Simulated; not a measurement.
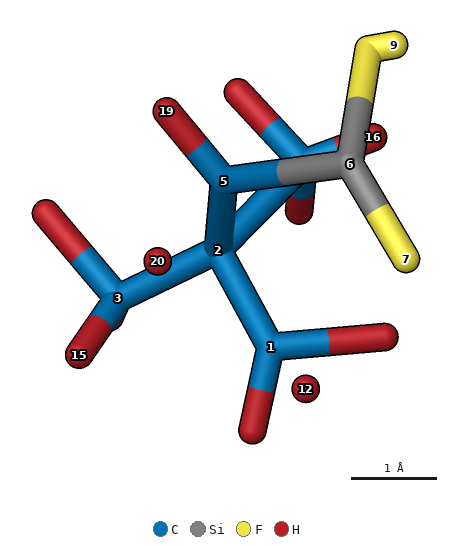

Figure 1. The structure as given in the input (stick view, seen at a tilt; atoms are numbered from 1 in the order of the input). Sticks are drawn by distance; a stretched bond gets none, so the picture shows separate pieces.

**Single-point calculation of C5H11F3Si**

System: C5H11F3Si.
Method: RKS revPBE-d4/6-31G*.

Some settings of this run were made unusual or wrong on purpose. The geometry was changed on purpose from one at this level: PBE0-D4/def2-TZVP.

**Input**
```yaml
crystal:
  periodic: [false, false, false]
  atoms:
    - {symbol: C, position_ang: [0.292501, -0.626296, -1.197237]}
    - {symbol: C, position_ang: [0.546781, -0.453024, 0.218903]}
    - {symbol: C, position_ang: [1.931063, -0.672298, 0.275045]}
    - {symbol: C, position_ang: [-0.623243, -0.940178, 1.162786]}
    - {symbol: C, position_ang: [-0.122130, 1.031898, 0.158490]}
    - {symbol: Si, position_ang: [-1.837337, 1.795240, -0.767650]}
    - {symbol: F, position_ang: [-2.053775, 1.271784, -1.968059]}
    - {symbol: F, position_ang: [-2.295772, 1.230979, 0.931646]}
    - {symbol: F, position_ang: [-2.595772, 1.180979, 0.881646]}
    - {symbol: H, position_ang: [0.884010, -1.053617, -1.898866]}
    - {symbol: H, position_ang: [-0.929608, -1.203226, -1.330388]}
    - {symbol: H, position_ang: [0.364297, -2.020660, -1.065580]}
    - {symbol: H, position_ang: [2.362539, -0.144009, 1.422121]}
    - {symbol: H, position_ang: [2.306616, -1.546827, 0.618611]}
    - {symbol: H, position_ang: [2.462592, -0.238726, -0.499116]}
    - {symbol: H, position_ang: [-1.484811, -1.077022, 1.199924]}
    - {symbol: H, position_ang: [-0.190506, -0.517014, 2.159127]}
    - {symbol: H, position_ang: [-0.135628, -2.056821, 1.266266]}
    - {symbol: H, position_ang: [0.134001, 1.783742, 0.889755]}
    - {symbol: H, position_ang: [0.797090, 1.527392, -0.816657]}
basis:
  gaussian: {orbitals: "6-31G*", final_grid: {core_spheres: 8, valence_spheres: 7, degree: 23}, nuclear_model: gaussian}
hamiltonian: {xc: {name: revPBE}, dispersion: d4, pseudopotentials: {relativity: none}}
scf: {lower_state_search: light}
```

Run on 4 CPU threads, shared host.

Launch command:
```bash
dft run in.yaml --threads 4 --pin off --events-out ev --progress --plain --max-ram 41984MiB --backend cpu
```

**The program's output**
```
Functional definition: revPBE
  name "revPBE"
  cite "Zhang & Yang, Phys. Rev. Lett. 80, 890 (1998) doi:10.1103/PhysRevLett.80.890"
  cite "Perdew, Burke & Ernzerhof, Phys. Rev. Lett. 77, 3865 (1996) doi:10.1103/PhysRevLett.77.3865"
  parameter kappa = 1.245
  parameter beta = 0.06672455060314922
  exchange = pbe_x(kappa = kappa, mu = beta*pi^2/3)
  correlation = pbe_c(beta = beta)
1905 factors; their error is unknown
mean field evaluation 1: about -20407.7757 eV, gradient 1.3e2 eV
mean field evaluation 2: about -18640.8207 eV, gradient 7.3e2 eV
mean field evaluation 4: about -20335.3202 eV, gradient 2.1e2 eV
mean field evaluation 8: about -20477.6637 eV, gradient 8.2e0 eV
mean field evaluation 16: about -20478.4413 eV, gradient 2.5e-5 eV
mean field evaluation 32: about -20476.3654 eV, gradient 8.1e0 eV
a density is far from that of the atoms, so the factors are made again for it
1762 factors; integrals over basis functions are off by at most 6.6e-4 eV
mean field -20478.43979596 eV, -752.5687817164 hartree, gradient 2.3e-5 eV, S^2 0.000000; 0 other end points of the search recorded, 0 dependent functions left out
reference -20478.43983926 eV, -752.5687833078 hartree; 41, 41 occupied and 120, 120 virtual orbitals, 1762 factors
Total energy: -20480.23371709 eV, -752.6347071022 hartree
```

**Outcome**

- outcome: converged
- total energy: −20480.2337 eV
- mean-field energy: −20478.4398 eV
- dispersion energy: −1.7939 eV
- SCF solution under orbital rotations: stable
- wall time: 13 s (CPU time 24 s)
- peak memory: 1 GiB

**What went wrong**

This input holds a deliberate fault: two atoms are placed far too close. The program still converged; that alone doesn't make its numbers results for the intended system.

Hardware: 4 threads of AMD EPYC 7R13. The machine was shared with other jobs. The program was a development build.
